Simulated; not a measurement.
# Charge state −1 of V_Be-P_C in Be2C (Fm-3m), part 2 of 2

Aim: the structure, spin and electronic states of V_Be-P_C in Be2C (Fm-3m) with charge −1. The model is a cell of 81 host atoms with 1 site emptied and P put on another atom's site.

Plane-wave PAW DFT, PBE; relaxation and single points of a defect supercell at fixed charge in a uniform background.

So far: The starting structure; Relaxing the atoms, PBE.

## 3. Single point on the relaxed structure

Level of this step: plane-wave PAW DFT, PBE; single point of a charged defect supercell on the structure relaxed with PBE.

The relaxed structure is kept and the sampling changed to a 2×2×2 shifted mesh. This run also reports how far each state near the gap is spread.

The sampling is now a 2×2×2 shifted mesh.

The input, qm1.point/input.yaml:

```yaml
crystal:
  checkpoint: "../qm1.relax.run"
  host: checkpoint
total_charge: -1
basis:
  ecutwfc: 420
  xc_grid: 2
hamiltonian:
  xc: pbe
kpoints:
  mp_grid: { grid: [2, 2, 2], shift: [0.5, 0.5, 0.5] }
scf:
  occupations: { method: fermi_dirac, width: 0.01 }
  max_iter: 60
output:
  forces: true
  eigenvalues: true
  charged_corrections:
    epsilon: 6.98
    static_epsilon: 14.93
    defect_position: [0.375, 0.541667, 0.375]
  eigenstates: { localisation: true }
  populations: true
  band_densities: [{ bands: [v1, v1] }, { bands: [c1, c1] }]
  write_density: true
  write_potential: true
  volumetric_format: npy
checkpoint:
  read: "../qm1.relax.run"
  write: "../qm1.point.run"
  compress: false
  write_wavefunctions: false
  write_every: 100000
```

Run with:

```
dft run input.yaml --threads 2 --pin off --max-ram 3768MiB --backend cpu --events-out ev --progress --plain --runs-dir out
```

Numbers of over 12 decimals in the logs are rounded to 6 here.

Log:

```text
[...]
Warning: the atoms were moved onto the symmetric positions of the space group found under crystal.symmetry.tolerance 1.0e-5 (fractional; [...]
Warning: at least one further symmetry operation maps every atom of the structure, as the run holds it, onto an atom to within 2.27e-5 (fractional), and is not used: no operation is sought that the atoms, as the run holds them, miss by more than 2.00e-5, [...]
Warning: crystal.symmetry: narrowed to the stabiliser of the k-point mesh — unitary ops 2 → 1; [...]
Warning: checkpoint.read: the run can stay near the saved state's solution: 70 site(s) moved relative to the saved geometry (max |Δs| = 6.637e-6 fractional); [...]
crystal.checkpoint: the structure is that of <dir>, a `relax` run, at its step 5: its result, under pbe at a charge of -1 e; 80 atoms read, 0 with a starting moment; crystal.structure_sha256 for this input is
[...]
Crystal: 80 atoms, lattice volume = 547.374 Å³
Basis set: ecut = 420 eV, 10777 PW (Γ), exchange–correlation on 128×128×128 points (8 copies of the dense FFT grid, shifted against one another)
Bands: 188, of which v1, the nominal top of the filled ones, is band 108 counted from 1 (107 counted from 0)
Symmetry: 1 space group operations
k-points: 4 of 8 (time reversal used)
[...]
iter 1 solved again at ethr=2.70e-4 eV; its pass at ethr=3.10e-3 eV (dr2=5.83e-1 eV) is discarded
[...]
SCF iter   7: F=-12202.827684 eV  HF=-12202.827684 eV  |F-HF|=5.51e-10  |Δ(HF+E_count)|=   1.73e-7  Δρ=1.21e-6  dr2=7.94e-9  ethr=4.63e-11  ⟨swp⟩=17.5  Hψ=6254  notcnv=0
SCF 1 converged in 7 iterations: F = -12202.827684 eV  dr2 = 7.94e-9
[...]
SCF converged after 7 iterations
Free energy (F): -12202.827684 eV
[...]
Internal energy: -12202.827684 eV  (E = F + TS)
E sigma→0 (E₀):  -12202.827684 eV
Fermi energy:    10.389118 eV
[...]
--- Forces (eV/Å), atoms counted from 1 ---
  atom   1  Be    -0.12297710    -0.11717676    -0.12281466
  atom   2  Be    -0.01204184     0.02194520    -0.01196814
  [... 7 atoms left out ...]
  atom  10  Be    -0.00011139    -0.00849311    -0.00033134
  [... 2 atoms left out ...]
  atom  13  Be    -0.00589328    -0.00397522    -0.00189883
  [... 9 atoms left out ...]
  atom  23  Be     0.00163770     0.00402508     0.01500808
  [... 13 atoms left out ...]
  atom  37  Be    -0.00244639    -0.00320967    -0.00558904
  [... 3 atoms left out ...]
  atom  41  C      0.24551899     0.33615817     0.24537766
  [... 2 atoms left out ...]
  atom  44  C     -0.32603054    -0.23770658     0.24009459
  [... 1 atom left out ...]
  atom  46  Be     0.01506513     0.00390195     0.00186492
  [... 2 atoms left out ...]
  atom  49  Be     0.00447000    -0.01100182     0.00457740
  atom  50  P     -0.21444424     0.21248491    -0.21397615
  [... 17 atoms left out ...]
  atom  68  C      0.24057496    -0.23805214    -0.32560175
  [... 12 atoms left out ...]
  max |Σ_I F_I| component: 1.31e-5 eV/Å
--- Charged-cell corrections in eV (Makov–Payne, q = -1.000 e, ε = 6.980 of the electrons, 14.930 with the ions) ---
[...]
E_corr1          = +0.364204  (monopole, q²α_M/2εL)
  F Makov-Payne    = n/a  (the rows are of the electrons' constant alone; dft place-levels tells what screens the charge)
[...]
--- Band table (eV) ---
[...]
[... further k-points left out ...]
--- Löwdin populations: 80 sites ---
  site symbol       q [e]
     0     Be      0.5445
     1     Be      0.5533
  [... 7 atoms left out ...]
     9     Be      0.5524
  [... 2 atoms left out ...]
    12     Be      0.5523
  [... 9 atoms left out ...]
    22     Be      0.5507
  [... 13 atoms left out ...]
    36     Be      0.5523
  [... 3 atoms left out ...]
    40      C      6.3291
  [... 2 atoms left out ...]
    43      C      6.3295
  [... 1 atom left out ...]
    45     Be      0.5507
  [... 2 atoms left out ...]
    48     Be      0.5507
    49      P      6.7329
  [... 17 atoms left out ...]
    67      C      6.3295
  [... 12 atoms left out ...]
  spilling = 0.075120 (of n_electrons = 216.000000)
--- Band densities, each state counted as filled ---
  window                                       electrons  max residual (eV)  cut levels
  bands: [v1, v1]                               2.000000             3.4e-9           0
  bands: [c1, c1]                               2.000000             2.3e-4           0
```

The job ended after 68 s (2 threads of Arm Neoverse V1, shared host; peak memory 1.4 GiB; 2.2 min of CPU time).

Under PBE at a 2×2×2 shifted mesh the largest force component on this structure is 0.34 eV/Å, so it isn't at rest in these settings.

From eigenstates.tsv, first k-point; energies on the run's zero. The participation number counts the atoms that a state is spread over, of 80; bands count from 0.

```
spin  band  energy (eV)  occupation  participation  largest share on  share
both   102        8.335        2.00           37.5               C41   0.07
both   103        8.621        2.00           43.8               C44   0.05
both   104        8.682        2.00           37.4               P50   0.08
both   105        8.768        2.00           38.8               C41   0.08
both   106        9.489        2.00           43.9               C44   0.05
both   107        9.513        2.00           39.9               P50   0.07
both   108       11.857        0.00           77.1              Be10   0.02
both   109       11.883        0.00           77.7               C27   0.02
both   110       11.896        0.00           77.4                C3   0.02
both   111       12.835        0.00           70.3               P50   0.03
both   112       12.862        0.00           71.1               P50   0.04
```

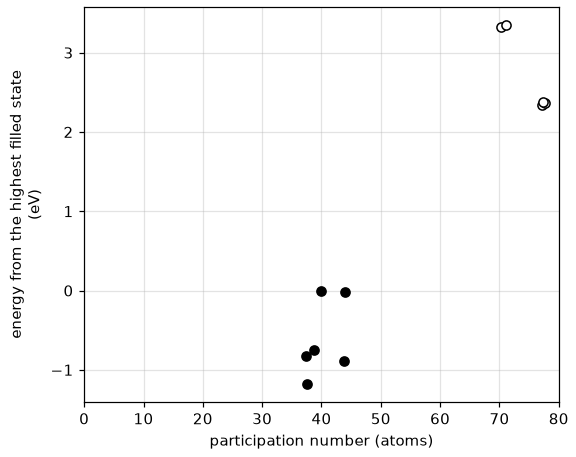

States next to the filling edge at the first k-point: energy against spread. Filled marks are occupied, open marks empty.

Under PBE at the first k-point of a 2×2×2 shifted mesh, the highest filled state is spread over 40 of 80 atoms, and the lowest empty one, 2.34 eV above it, is spread over 77 of 80 atoms.

Valence electrons by atom (Löwdin), nearest atoms first, with the excess over far atoms of the same element, which can also hold differences between inequivalent host sites (the log counts sites from 0):

```
atom  distance from the centre (Å)  electrons  excess
 P50                          0.82      6.733       -
Be13                          1.93      0.552   0.000
Be37                          1.94      0.552   0.000
Be10                          1.94      0.552   0.000
 C44                          2.48      6.330   0.031
Be49                          2.48      0.551  -0.001
Be23                          2.48      0.551  -0.002
 C68                          2.49      6.329   0.031
```

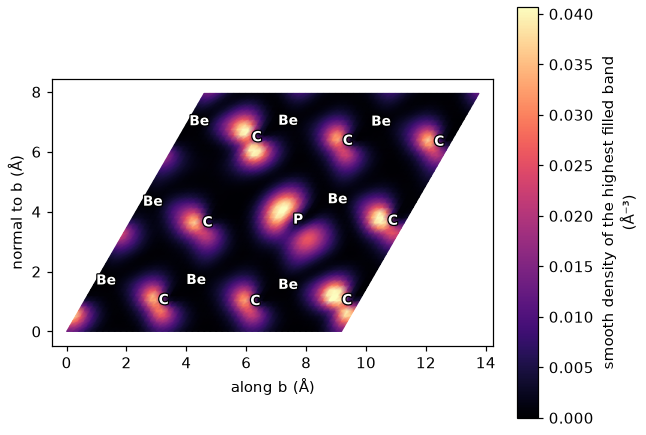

Smooth density of the highest filled band in the bc plane at fractional x = 0.375, through the centre, with atoms of Be and C and P within 0.45 Å of it.

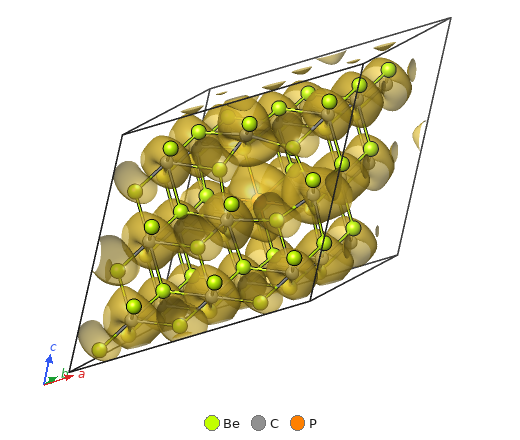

Surface of smooth density of the highest filled band = 0.0053 Å⁻³, which holds about 70 % of the integral of its size.

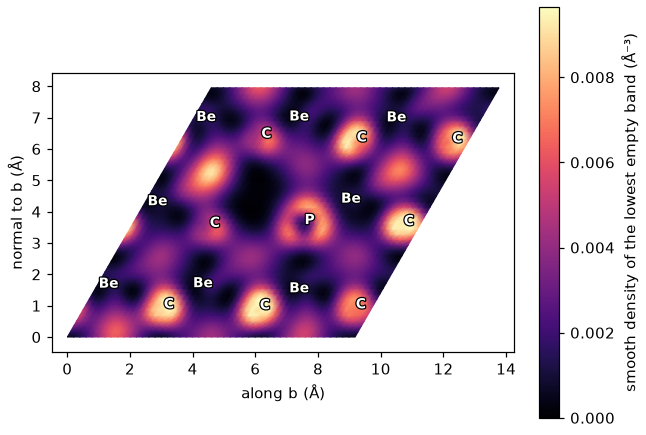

Smooth density of the lowest empty band in the bc plane at fractional x = 0.375, through the centre, with atoms of Be and C and P within 0.45 Å of it.

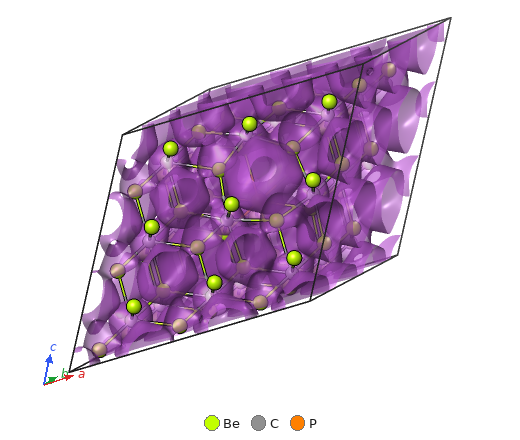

Surface of smooth density of the lowest empty band = 0.0035 Å⁻³, which holds about 70 % of the integral of its size.

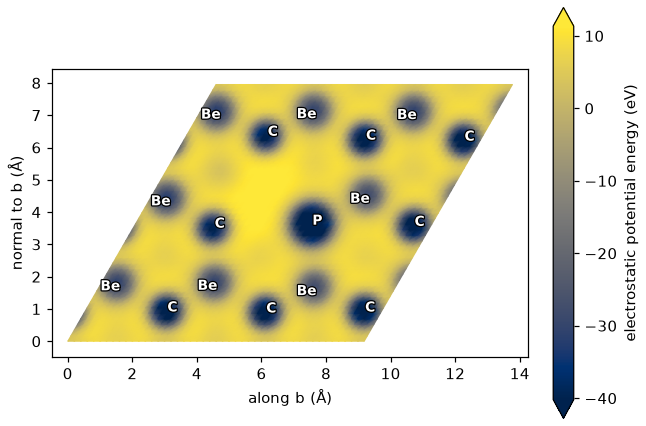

Electrostatic potential energy in the bc plane at fractional x = 0.375, through the centre, with atoms of Be and C and P within 0.45 Å of it. With pseudopotentials it is smooth inside the atoms' cores, unlike the true potential.

From the caveats of place-levels on the PBE run of this state at a 2×2×2 shifted mesh, each cut to its opening words:

- charge −1: how wide its charge is, is not read beside other atoms or cores, and a band state would take no correction
- charge −1: the host's ions (past the first shell or, of a walk that freed a part, those that it held) aren't shown at rest: they stand up to 0.183 Å off their sites, 2.17 [...]

## 4. Results

```
charge                                                                 : −1
total moment                                                           : none, the run has no spin polarisation
energy gained in the first finished relaxation of this state as set up : 4.17 eV, from the randomly displaced start
largest displacement from the ideal sites                              : 0.19 Å
atoms nearest to the centre                                            : P 0.82, Be 1.93, Be 1.94, Be 1.94, C 2.48, Be 2.48, Be 2.48, C 2.49, C 2.49, Be 2.49 Å
correction by place-levels, image charge and alignment (PBE)           : 0.15 eV
highest filled state at the first k-point                              : spread over 40 of 80 atoms
lowest empty state at the first k-point                                : 2.34 eV above it, spread over 77 of 80 atoms
```

In words: At charge −1 the cell relaxes by 4.17 eV from its start (a figure that depends in part on that start) in its first finished relaxation; after the last one (PBE) atoms stand up to 0.19 Å from the ideal sites; at the first k-point the highest filled state is spread over 40 of 80 atoms and the lowest empty one lies 2.34 eV above it. place-levels (PBE) holds charge −1 at 0 μB (lowest) and 2 μB (2.13 eV over the lowest), and puts (0/−1) at 0.00 eV (with band filling) and (−1/−2) at 1.30 eV (with band filling) above the valence top, with a gap of 1.17 eV. The energy fell by 4.174 eV from the randomly displaced start; against the sites as typed, Be13 ends farthest off, by 0.19 Å, once the mean shift is taken out. Limits: PBE makes the gap too small and tends to spread out bound carriers; force components of up to 0.34 eV/Å remain in a run at the final settings.

[Logs are printed without paths, hosts, clocks, repeated set-up lines and the standing remarks that a program may print on its own settings, such as how far it seeks lower states.]

[Hosts, paths, dates, database ids (printed as entryN), source tags and the programs' standing remarks are cut or masked in the printed files.]

[A defect's name tells the site on which it was built; relaxed atoms can leave that site.]

[For some hosts the program warned that the k-mesh of the response run may be too coarse for force constants and the static dielectric constant; such warnings are not shown here.]
